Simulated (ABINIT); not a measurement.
# Quasiparticle gap of CsPbI2Br (P4/mmm) in ABINIT, part 3 of 3

How does a plane-wave GW calculation on CsPbI2Br (P4/mmm) run from the first input to the gap?

ABINIT 10.8.3; PBE and many-body steps on it, plane waves. Known limits of the many-body steps: not at the basis limit; no spin-orbit coupling; coarse k mesh.

So far. Step 3 (Bands along the symmetry lines): The gap is 1.485 eV, as in the run before at this level. Step 4 (Empty states on the mesh, 2×2×2 mesh, 162 bands): On this mesh the gap is 1.485 eV.

**5. Screening, 2×2×2 mesh, 148 bands, screening to 87.1 eV**

The RPA dielectric matrix is built and inverted for each q.

This step: RPA screening on PBE, plane waves, norm-conserving pseudopotentials.

run.abi

```
acell 3*1.0 Angstrom
rprim 
  6.375296000000 0.000000000000 0.000000000000
  0.000000000000 6.375296000000 0.000000000000
  0.000000000000 0.000000000000 5.962220000000
ntypat 4
znucl 55 82 53 35
natom 5
typat 1 2 3 3 4
xred 
  0.500000000000 0.500000000000 0.500000000000
  0.000000000000 0.000000000000 0.000000000000
  0.000000000000 0.500000000000 0.000000000000
  0.500000000000 0.000000000000 0.000000000000
  0.000000000000 0.000000000000 0.500000000000
pp_dirpath "pseudos"
pseudos "Cs.upf, Pb.upf, I.upf, Br.upf"
ecut 34
ngkpt 2 2 2
nshiftk 1
shiftk 0 0 0
kptopt 1
chksymbreak 0
istwfk *1
occopt 1
irdwfk 1
optdriver 3
nband 148
ecuteps 3.2
inclvkb 2
awtr 1
symchi 1
indata_prefix "in"
outdata_prefix "out"
tmpdata_prefix "tmp"
```

Launch:

```bash
> OMP_NUM_THREADS=1 mpirun -n 8 abinit run.abi > log
```

Numbers of over 12 decimals in the logs are rounded to 6 here.

The log of the run:

```text
.Version 10.8.3 of ABINIT. v10.8.2 released Aug 2026.

 Symmetries : space group P4/m m m (#123); Bravais tP (primitive tetrag.)
[... echo of the input left out ...]
== DATASET  1 ==================================================================
-   mpi_nproc: 8, omp_nthreads: 1 (-1 if OMP is not activated)

--- !DatasetInfo
iteration_state: {dtset: 1, }
dimensions: {natom: 5, nkpt: 6, mband: 148, nsppol: 1, nspinor: 1, nspden: 1, mpw: 15544, }
cutoff_energies: {ecut:  34.0, pawecutdg:  -1.0, }
electrons: {nelect:   9.80000000E+01, charge:   0.00000000E+00, occopt:   1.00000000E+00, tsmear:   1.00000000E-02, }

 SCREENING: Calculation of the susceptibility and dielectric matrices

 Based on a program developped by R.W. Godby, V. Olevano, G. Onida, and L. Reining.
 Incorporated in ABINIT by V. Olevano, G.-M. Rignanese, and M. Torrent.
.Using double precision arithmetic ; gwpc =  8

[... cell and pseudopotentials left out ...]
--------------------------------------------------------------------------------

 ==== K-mesh for the wavefunctions ====
 Number of points in the irreducible wedge :     6
[... list of points left out ...]
 Together with 16 symmetry operations and time-reversal symmetry
 yields     8 points in the full Brillouin Zone.

 ==== Q-mesh for the screening function ====
 Number of points in the irreducible wedge :     6
[... list of points left out ...]
 Together with 16 symmetry operations and time-reversal symmetry
 yields     8 points in the full Brillouin Zone.

 setmesh: FFT mesh size selected  =    45x   45x   40
          total number of points  =        81000

 vcoul_init : cutoff-mode = AUXILIARY_FUNCTION
 q-points for optical limit:   1
     1)      0.000010    0.000020    0.000030

- screening: taking advantage of time-reversal symmetry
- Maximum band index for partially occupied states nbvw = 49
- Remaining bands to be divided among processors   nbcw = 99
- Number of bands treated by each node ~12

 Number of electrons calculated from density =   98.0000; Expected =   98.0000
 average of density, n =  0.059927
 r_s =    1.5852
 omega_plasma =   23.6138 [eV]

 calculating chi0 at frequencies [eV] :
  1    0.000000E+00    0.000000E+00
  2    0.000000E+00    2.361381E+01

--------------------------------------------------------------------------------
  q-point number  1        q = ( 0.000000, 0.000000, 0.000000) [r.l.u.]
--------------------------------------------------------------------------------
[... chi0 elements left out ...]
 For q-point:  0.000010 0.000020 0.000030
  dielectric constant =   9.8003
  dielectric constant without local fields =  11.1638

  Average fulfillment of the sum rule on Im[epsilon] for q-point    1 :     37.64  [%]
[... wings left out ...]
  q-point number  2        q = ( 0.500000, 0.000000, 0.000000) [r.l.u.]
--------------------------------------------------------------------------------
[... chi0 elements left out ...]
  Average fulfillment of the sum rule on Im[epsilon] for q-point    2 :     43.09  [%]

 [... 4 further q-points ...]
```

Run time: 1.9 min. Hardware: 8 MPI ranks of Intel Xeon Platinum 8488C (Sapphire Rapids), shared host; peak memory 6.3 GiB; 15 min of CPU time.

Numbers from this step:

```
ε∞ with local fields, on this mesh, along the program's q direction : 9.800
the same without local fields                                       : 11.16
plasma frequency                                                    : 23.61 eV
plane waves in the screening matrix                                 : 461
```

Local fields lower ε∞ by 12 %. On a Γ-centred mesh this coarse the value itself is usually too large, while a short band sum pulls it down.

**6. Self-energy, 2×2×2 mesh, 148 bands, screening to 87.1 eV**

The self-energy is evaluated for the states that the input lists, and the levels follow from it, in one-shot runs by the linearised quasiparticle equation.

This step: G0W0 on PBE, plane waves, norm-conserving pseudopotentials.

Edit run.abi of step 5 so:

```diff
@@ -26,8 +26,17 @@
 irdwfk 1
-optdriver 3
+optdriver 4
 nband 148
+gwcalctyp 0
+ecutsigx 34
+symsigma 1
+nkptgw 2
+kptgw 
+  0.5000000000 0.5000000000 0.5000000000
+  0.0000000000 0.0000000000 0.0000000000
+bdgw 
+  48 51
+  48 51
 ecuteps 3.2
-inclvkb 2
-awtr 1
-symchi 1
+irdscr 1
+ppmodel 1
 indata_prefix "in"
```

The log of the run:

```text
.Version 10.8.3 of ABINIT. v10.8.2 released Aug 2026.

 Symmetries : space group P4/m m m (#123); Bravais tP (primitive tetrag.)
[... echo of the input left out ...]
== DATASET  1 ==================================================================
-   mpi_nproc: 8, omp_nthreads: 1 (-1 if OMP is not activated)

--- !DatasetInfo
iteration_state: {dtset: 1, }
dimensions: {natom: 5, nkpt: 6, mband: 148, nsppol: 1, nspinor: 1, nspden: 1, mpw: 15544, }
cutoff_energies: {ecut:  34.0, pawecutdg:  -1.0, }
electrons: {nelect:   9.80000000E+01, charge:   0.00000000E+00, occopt:   1.00000000E+00, tsmear:   1.00000000E-02, }

 SIGMA: Calculation of the GW corrections

 Based on a program developped by R.W. Godby, V. Olevano, G. Onida, and L. Reining.
 Incorporated in ABINIT by V. Olevano, G.-M. Rignanese, and M. Torrent.
.Using double precision arithmetic ; gwpc =  8

[... cell and pseudopotentials left out ...]
--------------------------------------------------------------------------------

 ==== K-mesh for the wavefunctions ====
 Number of points in the irreducible wedge :     6
[... list of points left out ...]
 Together with 16 symmetry operations and time-reversal symmetry
 yields     8 points in the full Brillouin Zone.

 ==== Q-mesh for screening function ====
 Number of points in the irreducible wedge :     6
[... list of points left out ...]
 Together with 16 symmetry operations and time-reversal symmetry
 yields     8 points in the full Brillouin Zone.

 vcoul_init : cutoff-mode = AUXILIARY_FUNCTION
 q-points for optical limit:   1
     1)      0.000010    0.000020    0.000030
 setmesh: FFT mesh size selected  =    64x   64x   60
          total number of points  =       245760

 Number of electrons calculated from density =   98.0000; Expected =   98.0000
 average of density, n =  0.059927
 r_s =    1.5852
 omega_plasma =   23.6138 [eV]

 === KS Band Gaps ===
  >>>> For spin  1
   Minimum direct gap =   1.4850 [eV], located at k-point      :   0.5000  0.5000  0.5000
   Fundamental gap    =   1.4850 [eV], Top of valence bands at :   0.5000  0.5000  0.5000
                                       Bottom of conduction at :   0.5000  0.5000  0.5000
 SIGMA fundamental parameters:
 PLASMON POLE MODEL  1
 number of plane-waves for SigmaX                15485
 number of plane-waves for SigmaC and W            461
 number of plane-waves for wavefunctions         15485
 number of bands                                   148
 number of independent spin polarizations            1
 number of spinorial components                      1
 number of k-points in IBZ                           6
 number of q-points in IBZ                           6
 number of symmetry operations                      16
 number of k-points in BZ                            8
 number of q-points in BZ                            8
 number of frequencies for dSigma/dE                 9
 frequency step for dSigma/dE [eV]                0.25
 number of omega for Sigma on real axis              0
 max omega for Sigma on real axis  [eV]           0.00
 zcut for avoiding poles [eV]                     0.10

 EPSILON^-1 parameters (SCR file):
 dimension of the eps^-1 matrix on file            461
 dimension of the eps^-1 matrix used               461
 number of plane-waves for wavefunctions         15485
 number of bands                                   148
 number of q-points in IBZ                           6
 number of frequencies                               2
 number of real frequencies                          1
 number of imag frequencies                          1

 matrix elements of self-energy operator (all in [eV])

 Perturbative Calculation

--- !SelfEnergy_ee
iteration_state: {dtset: 1, }
kpoint     : [   0.500,    0.500,    0.500, ]
spin       : 1
KS_gap     :    1.485
QP_gap     :    2.523
Delta_QP_KS:    1.038
data: !SigmaeeData |
     Band     E0 <VxcDFT>   SigX SigC(E0)      Z dSigC/dE  Sig(E)    E-E0       E
       48   1.529 -13.323 -16.141   2.421   0.791  -0.264 -13.637  -0.315   1.215
       49   2.392 -14.634 -16.789   1.962   0.801  -0.248 -14.789  -0.154   2.238
       50   3.877 -10.437  -6.670  -2.681   0.813  -0.230  -9.554   0.883   4.761
       51   3.877 -10.437  -6.670  -2.681   0.813  -0.230  -9.554   0.883   4.761

--- !SelfEnergy_ee
iteration_state: {dtset: 1, }
kpoint     : [   0.000,    0.000,    0.000, ]
spin       : 1
KS_gap     :    4.435
QP_gap     :    5.180
Delta_QP_KS:    0.745
data: !SigmaeeData |
     Band     E0 <VxcDFT>   SigX SigC(E0)      Z dSigC/dE  Sig(E)    E-E0       E
       48   1.118 -13.026 -16.044   2.479   0.789  -0.268 -13.451  -0.425   0.693
       49   1.118 -13.026 -16.044   2.479   0.789  -0.268 -13.451  -0.425   0.693
       50   5.553  -6.170  -2.807  -2.982   0.840  -0.190  -5.850   0.320   5.873
       51   6.453  -6.173  -2.737  -2.919   0.839  -0.192  -5.739   0.434   6.887

== END DATASET(S) ==============================================================
================================================================================

 -outvars: echo values of variables after computation  --------
           etotal      0.0000000000E+00
            nband         148
             nkpt           6
          spgroup         123
 [... the other variables as echoed above ...]

 Calculation completed.
```

The job ended after 15 s (8 MPI ranks; peak memory 3.4 GiB).

Numbers from this step:

- G0W0 gap on the points computed: 2.523 eV
- starting gap on the mesh: 1.485 eV
- k of the valence top: 0.5, 0.5, 0.5
- k of the conduction bottom: 0.5, 0.5, 0.5
- Z at the valence top: 0.801
- Z at the conduction bottom: 0.813
- least direct G0W0 gap on the computed points: 2.523 eV

The gap on the mesh goes from 1.48 eV to 2.52 eV, a correction of +1.04 eV.

Limits: finite bands, cutoff and mesh; no spin-orbit coupling; coarse k mesh. v1 is the top filled band, c1 the lowest empty one. Levels before and after the correction, in eV, zero at the valence-band top of each column:

|  | conduction bottom | valence top |
| --- | --- | --- |
| Kohn-Sham | 1.48 | 0.00 |
| G0W0 | 2.52 | 0.00 |

|  | level | energy (eV) |
| --- | --- | --- |
| Kohn-Sham | (0.5 0.5 0.5) v2 | -0.863 |
| Kohn-Sham | (0.5 0.5 0.5) v1 | 0.000 |
| Kohn-Sham | (0.5 0.5 0.5) c1-c2 | 1.485 |
| G0W0 | (0.5 0.5 0.5) v2 | -1.023 |
| G0W0 | (0.5 0.5 0.5) v1 | 0.000 |
| G0W0 | (0.5 0.5 0.5) c1-c2 | 2.523 |

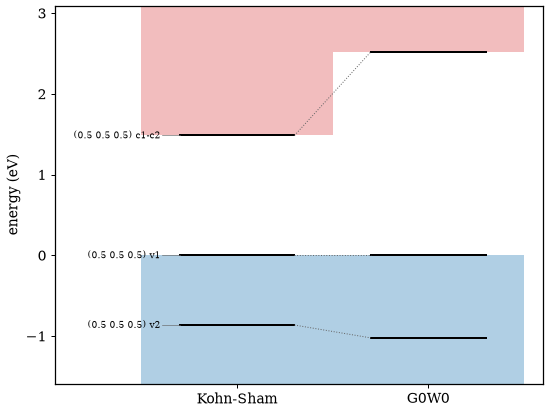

Levels before and after the correction. Shaded: valence and conduction bands.

**7. Where the time went**

Times are wall times on 8 MPI ranks of Intel Xeon Platinum 8488C (Sapphire Rapids), shared host, good to a factor of about two.

| step | time | share | memory (GiB) |
| --- | --- | --- | --- |
| ground state | 3.7 min | 25 % | 1.2 |
| bands along the symmetry lines | 5.7 min | 39 % | 1.8 |
| empty states on the mesh | 3 min | 21 % | 1.0 |
| screening | 1.9 min | 13 % | 6.3 |
| self-energy | 15 s | 2 % | 3.4 |

**8. Summary of results**

```yaml
pbe_gap: 1.48 eV, direct
g0w0_gap_on_the_mesh: 2.52 eV
gw_settings: 2×2×2 mesh, 148 bands, screening to 87.1 eV, Godby-Needs plasmon pole
known_limits: not at the basis limit; no spin-orbit coupling; coarse k mesh
```

**Reading.** G0W0 moves the gap on the mesh from 1.48 eV to 2.52 eV (+1.04 eV), with Z of 0.80 and 0.81 at the edges. Local fields lower the RPA ε∞ on this mesh from 11.16 to 9.80; a Γ-centred mesh this coarse tends to raise both, most where the direct gap is narrow, while a short band sum lowers them. Only 2 of the mesh's irreducible points were corrected, so a valley elsewhere could overtake. The dearest step here is «bands along the symmetry lines». Bands and cutoff are finite, so the gap is not at the basis limit. The miss can reach some tenths of an eV and take either sign; the mesh is an error of its own. In the G0W0 run levels were corrected at 2 k points alone, so a gap called «on the mesh» is the least over those, and an edge elsewhere would be missed. The 2×2×2 mesh is coarse for this cell, which bears on the long-range parts of exchange and screening. Where an edge is built on 6p states of lead, bismuth or thallium, scalar-relativistic gaps usually stand too wide, by a few tenths to over one eV. The many-body steps are scalar-relativistic: spin-orbit coupling is not in them.

[Paths, hosts, dates, memory and timing lines, banners, echoed tables and standing remarks are left out of the program output.]

[Logs are printed without paths, hosts, clocks, repeated set-up lines and the standing remarks that a program may print on its own settings, such as how far it seeks lower states.]

[Runs of the session that timed out or met a known fault of the program may be left out.]

[Hosts, paths, dates, database ids (printed as entryN), source tags and the programs' standing remarks are cut or masked in the printed files.]

[G0W0 gaps are taken among the corrected bands and points alone; a level outside them can change the order at an edge.]

[Where the unnamed code stands beside ABINIT at settings called matched, ABINIT's density can come from a denser mesh and the files from another edition; pairs whose starting gaps differed by over 0.03 eV were left out, so agreement reads better than it is.]
